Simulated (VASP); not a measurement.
# Electron bands of CdSe, by element

Cadmoselite (CdSe) in the hexagonal space group P6₃mc; a = 4.299 Å and c = 7.015 Å. Computed with PBE in VASP (a plane-wave cutoff of 350 eV and 6 × 6 × 4 k-points). The size of the dots shows how much of each state lies on each element, as shares of the weight projected on atoms.

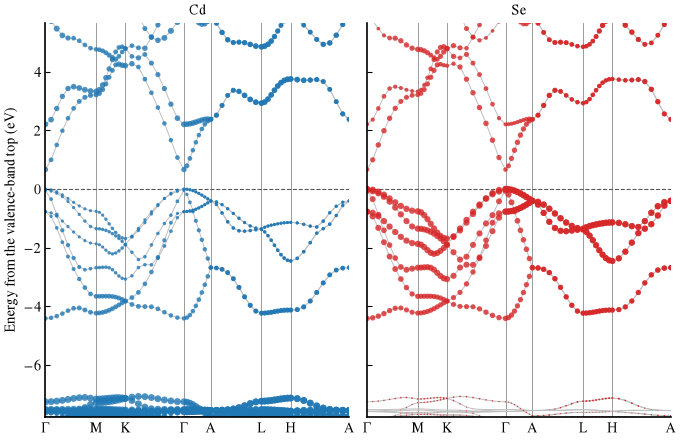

At the valence-band top, at Γ, 82 % of the weight lies on Se and 18 % on Cd. At the conduction-band bottom, at Γ, 58 % of the weight lies on Cd and 42 % on Se. Both band edges lie at Γ on this path. The smallest gap on the path, 0.66 eV, is a vertical one to within 0.01 eV. PBE as a rule gives too small a gap, so the measured one is probably larger. Spin–orbit coupling isn't included.

The run (VASP, SCF and bands, PBE, CdSe, 4 atoms, k-mesh 6×6×4, cutoff 350 eV) took 19 s on 8 MPI ranks of Intel Xeon Platinum 8259CL at 2.50GHz (Skylake/Cascade Lake), shared host.
